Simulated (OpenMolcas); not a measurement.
Run report: Pa³⁺, multiconfigurational calculation

Pa³⁺. Computed at this level: state-averaged XMS-CASPT2, IPEA shift 0.6, sigma2 shift 0.3 hartree, active space 2 electrons in the shell 5f, basis ANO-RCC-VQZP, DKH3 scalar Hamiltonian, spin-orbit coupling by RASSI with atomic mean-field integrals (OpenMolcas).

Summary:

| quantity | value |
| --- | --- |
| outcome | converged |
| lowest level | 5f² ³H₄ |
| first excited level | 5f² ³F₂, 4,879 cm⁻¹ |
| energy of the lowest spin-free term | −27222.71214 hartree |
| energy of the lowest spin-orbit level | −27222.73894 hartree |
| CASPT2 correlation energy | −0.0061 hartree |
| largest spread among components of a term | 28.3 cm⁻¹ |
| lowest reference weight | 0.991 |
| hardware | 1 thread of Arm Neoverse V1, 24 GiB of memory available, shared host |
| wall time | 22 s |

Notes:

Caveats: only configurations of the active space are included; spin-free states above about 43,000 cm⁻¹ are left out of the spin-orbit step.

Input file:
```
&GATEWAY
Coord
1

Pa 0.0 0.0 0.0
Basis=ANO-RCC-VQZP
Group=XYZ
NoMove
AngMom=0.0 0.0 0.0
AMFI
&SEWARD
Relativistic=R03O02
&RASSCF
FileOrb=start.orb
Symmetry=1
Spin=3
nActEl=2 0 0
Inactive=21 22
Ras2=0 7
CIRoot=21 21 1
SDav=21
CIMx=300
Iter=120 100
PrWF=0.3
OrbListing=Nothing
MaxOrb=0
Atom
>>> COPY $Project.JobIph JOB001
&RASSCF
FileOrb=start.orb
Symmetry=1
Spin=1
nActEl=2 0 0
Inactive=21 22
Ras2=0 7
CIRoot=28 28 1
SDav=28
CIMx=300
Iter=120 100
PrWF=0.3
OrbListing=Nothing
MaxOrb=0
Atom
CIOnly
>>> COPY $Project.JobIph JOB002
&RASSI
NrOfJobIphs=2 21 27
1 2 3 4 5 6 7 8 9 10 11 12 13 14 15 16 17 18 19 20 21
1 2 3 4 5 6 7 8 9 10 11 12 13 14 15 16 17 18 19 20 21 22 23 24 25 26 27
IphNames
JOB001
JOB002
EJob
SpinOrbit
DIPRint=1.0
SOCoupling=1000.0
Subsets=2
MEES
Property=10
'ANGMOM' 1 'ANGMOM' 2 'ANGMOM' 3 'MLTPL  1' 1 'MLTPL  1' 2 'MLTPL  1' 3
'AMFI' 1 'AMFI' 2 'AMFI' 3 'MLTPL  2' 6
SOProperty=3
'ANGMOM' 1 'ANGMOM' 2 'ANGMOM' 3
>>> COPY JOB001 $Project.JobIph
&CASPT2
XMultistate=21 1 2 3 4 5 6 7 8 9 10 11 12 13 14 15 16 17 18 19 20 21
Frozen=21 22
IPEA=0.6
Sig2=0.3
MaxIter=60
WThr=0.0 0.3 0.05
PrWF=0.5
NoMix
>>> COPY JOB002 $Project.JobIph
&CASPT2
XMultistate=27 1 2 3 4 5 6 7 8 9 10 11 12 13 14 15 16 17 18 19 20 21 22
23 24 25 26 27
Frozen=21 22
IPEA=0.6
Sig2=0.3
MaxIter=60
WThr=0.0 0.3 0.05
PrWF=0.5
NoMix
```

The file start.orb holds starting orbitals from an earlier step. A driver script formed the levels outside the program, from RASSI's spin-orbit matrix and the CASPT2 energies (for multi-state variants, the effective Hamiltonian), averaged over the components of each term or state. The log and the time are those of the CASPT2 step.

Command:
```bash
OMP_NUM_THREADS=1 MOLCAS_MEM=2252 MOLCAS_PROJECT=a pymolcas a.inp > a.log  # once for each step of the input, in one work folder
```

The program's output (extracts):
```
--- CASPT2 ---
Orbital specifications:
      -----------------------

      Symmetry species                           1   2
                                                ag  au
      Frozen orbitals                           21  22
      Inactive orbitals                          0   0
      Active orbitals                            0   7
      Secondary orbitals                        51  55
      Deleted orbitals                           0   0
      Number of basis functions                 72  84
Type of calculation                        XMS-CASPT2
      Fock operator                              state-average
      IPEA shift                                 0.60
      Real shift                                 0.00
      Imaginary shift                            0.00
      Sigma^2 regularizer                        0.30
      The input orbitals will be transformed to quasi-canonical
      The input states will be rotated to diagonalize the Fock operator
Reference energy:      -27222.7060621501
      E2 (Non-variational):      -0.0076653184
      Shift correction:          -0.0000166451
      E2 (Variational):          -0.0076819635
      Total energy:          -27222.7137441135
      Residual norm:              0.0000002945
      Reference weight:           0.99647
      Contributions to the CASPT2 correlation energy
      Active & Virtual Only:         -0.0076653184
      One Inactive Excited:           0.0000000000
      Two Inactive Excited:           0.0000000000
Reference energy:      -27222.7060621500
      E2 (Non-variational):      -0.0114633342
      Shift correction:           0.0000458896
      E2 (Variational):          -0.0114174446
      Total energy:          -27222.7174795947
      Residual norm:              0.0000002926
      Reference weight:           0.99434
      Contributions to the CASPT2 correlation energy
      Active & Virtual Only:         -0.0114633342
      One Inactive Excited:           0.0000000000
      Two Inactive Excited:           0.0000000000
::    XMS-CASPT2 Root  1     Total energy: -27222.71216240
::    XMS-CASPT2 Root  2     Total energy: -27222.71216224
::    XMS-CASPT2 Root  3     Total energy: -27222.71216069
::    XMS-CASPT2 Root  4     Total energy: -27222.71215868
::    XMS-CASPT2 Root  5     Total energy: -27222.71214877
::    XMS-CASPT2 Root  6     Total energy: -27222.71214633
::    XMS-CASPT2 Root  7     Total energy: -27222.71213952
::    XMS-CASPT2 Root  8     Total energy: -27222.71213829
::    XMS-CASPT2 Root  9     Total energy: -27222.71212572
::    XMS-CASPT2 Root 10     Total energy: -27222.71212163
::    XMS-CASPT2 Root 11     Total energy: -27222.71212092
::    XMS-CASPT2 Root 12     Total energy: -27222.69612647
::    XMS-CASPT2 Root 13     Total energy: -27222.69611225
::    XMS-CASPT2 Root 14     Total energy: -27222.69611003
::    XMS-CASPT2 Root 15     Total energy: -27222.69609725
::    XMS-CASPT2 Root 16     Total energy: -27222.69609584
::    XMS-CASPT2 Root 17     Total energy: -27222.69609456
::    XMS-CASPT2 Root 18     Total energy: -27222.69609102
::    XMS-CASPT2 Root 19     Total energy: -27222.63648368
::    XMS-CASPT2 Root 20     Total energy: -27222.63636604
::    XMS-CASPT2 Root 21     Total energy: -27222.63635491
--- CASPT2 ---
Orbital specifications:
      -----------------------

      Symmetry species                           1   2
                                                ag  au
      Frozen orbitals                           21  22
      Inactive orbitals                          0   0
      Active orbitals                            0   7
      Secondary orbitals                        51  55
      Deleted orbitals                           0   0
      Number of basis functions                 72  84
Type of calculation                        XMS-CASPT2
      Fock operator                              state-average
      IPEA shift                                 0.60
      Real shift                                 0.00
      Imaginary shift                            0.00
      Sigma^2 regularizer                        0.30
      The input orbitals will be transformed to quasi-canonical
      The input states will be rotated to diagonalize the Fock operator
Reference energy:      -27222.6838901756
      E2 (Non-variational):      -0.0143940166
      Shift correction:          -0.0000258040
      E2 (Variational):          -0.0144198206
      Total energy:          -27222.6983099962
      Residual norm:              0.0000004966
      Reference weight:           0.99268
      Contributions to the CASPT2 correlation energy
      Active & Virtual Only:         -0.0143940166
      One Inactive Excited:           0.0000000000
      Two Inactive Excited:           0.0000000000
Reference energy:      -27222.6838901756
      E2 (Non-variational):      -0.0131347140
      Shift correction:          -0.0000304096
      E2 (Variational):          -0.0131651236
      Total energy:          -27222.6970552992
      Residual norm:              0.0000005527
      Reference weight:           0.99296
      Contributions to the CASPT2 correlation energy
      Active & Virtual Only:         -0.0131347140
      One Inactive Excited:           0.0000000000
      Two Inactive Excited:           0.0000000000
::    XMS-CASPT2 Root  1     Total energy: -27222.69549817
::    XMS-CASPT2 Root  2     Total energy: -27222.69548137
::    XMS-CASPT2 Root  3     Total energy: -27222.69548081
::    XMS-CASPT2 Root  4     Total energy: -27222.69547027
::    XMS-CASPT2 Root  5     Total energy: -27222.69546616
::    XMS-CASPT2 Root  6     Total energy: -27222.69546567
::    XMS-CASPT2 Root  7     Total energy: -27222.69546187
::    XMS-CASPT2 Root  8     Total energy: -27222.69545617
::    XMS-CASPT2 Root  9     Total energy: -27222.69542766
::    XMS-CASPT2 Root 10     Total energy: -27222.65716471
::    XMS-CASPT2 Root 11     Total energy: -27222.65716034
::    XMS-CASPT2 Root 12     Total energy: -27222.65714253
::    XMS-CASPT2 Root 13     Total energy: -27222.65713711
::    XMS-CASPT2 Root 14     Total energy: -27222.65709467
::    XMS-CASPT2 Root 15     Total energy: -27222.64112141
::    XMS-CASPT2 Root 16     Total energy: -27222.64111213
::    XMS-CASPT2 Root 17     Total energy: -27222.64111104
::    XMS-CASPT2 Root 18     Total energy: -27222.64110295
::    XMS-CASPT2 Root 19     Total energy: -27222.64110052
::    XMS-CASPT2 Root 20     Total energy: -27222.64109491
::    XMS-CASPT2 Root 21     Total energy: -27222.64108235
::    XMS-CASPT2 Root 22     Total energy: -27222.64108170
::    XMS-CASPT2 Root 23     Total energy: -27222.64107966
::    XMS-CASPT2 Root 24     Total energy: -27222.64107572
::    XMS-CASPT2 Root 25     Total energy: -27222.64107011
::    XMS-CASPT2 Root 26     Total energy: -27222.64106923
::    XMS-CASPT2 Root 27     Total energy: -27222.64104672
```

Spin-orbit levels, grouped by J and assigned:

```csv
Configuration,Level,E (cm⁻¹),LS purity (%),Landé g
5f²,³H₄,0,89,0.823
5f²,³F₂,"4,879",90,0.700
5f²,³H₅,"5,068",100,1.033
5f²,"J = 4 (even, mixed)","8,149",53,1.076
5f²,³F₃,"8,589",100,1.084
5f²,³H₆,"9,607",97,1.162
5f²,³F₄,"14,240",62,1.151
5f²,¹D₂,"17,370",68,1.086
5f²,³P₀,"20,880",100,–
5f²,³P₁,"21,690",100,1.501
5f²,¹I₆,"21,810",97,1.005
5f²,³P₂,"25,170",77,1.381
```

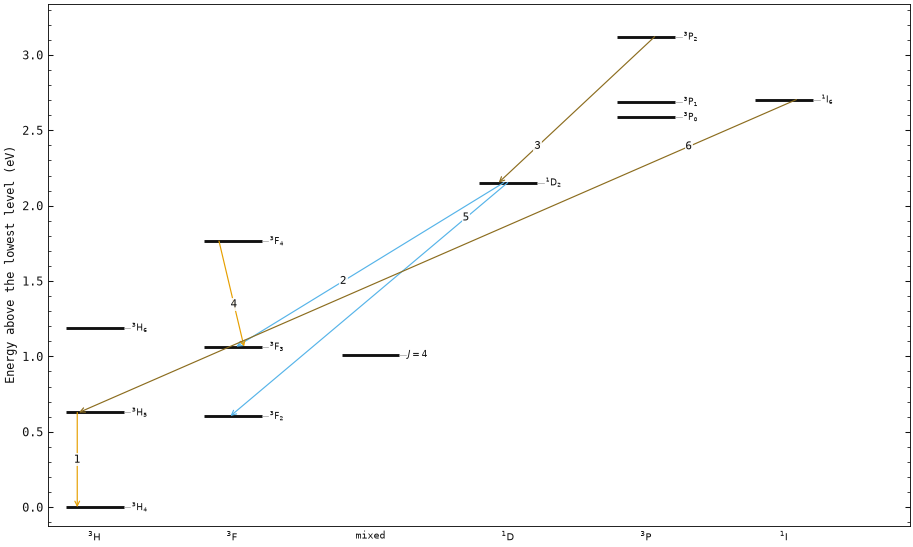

**Figure 1.** Levels of Pa IV (Pa³⁺) with 6 numbered transitions. Rates are at computed energies.

```csv
No.,Upper,Lower,Type,λ (vacuum),A (s⁻¹)
1,5f² ³H₅,5f² ³H₄,M1,1970 nm,3.1
2,5f² ¹D₂,5f² ³F₃,M1,1140 nm,2.1
3,5f² ³P₂,5f² ¹D₂,M1,1280 nm,3.7
4,5f² ³F₄,5f² ³F₃,M1,1770 nm,2.3
5,5f² ¹D₂,5f² ³F₂,M1,801 nm,3.6
6,5f² ¹I₆,5f² ³H₅,M1,597 nm,2.9
```

Line 3 has the largest rate; it falls in the infrared region.
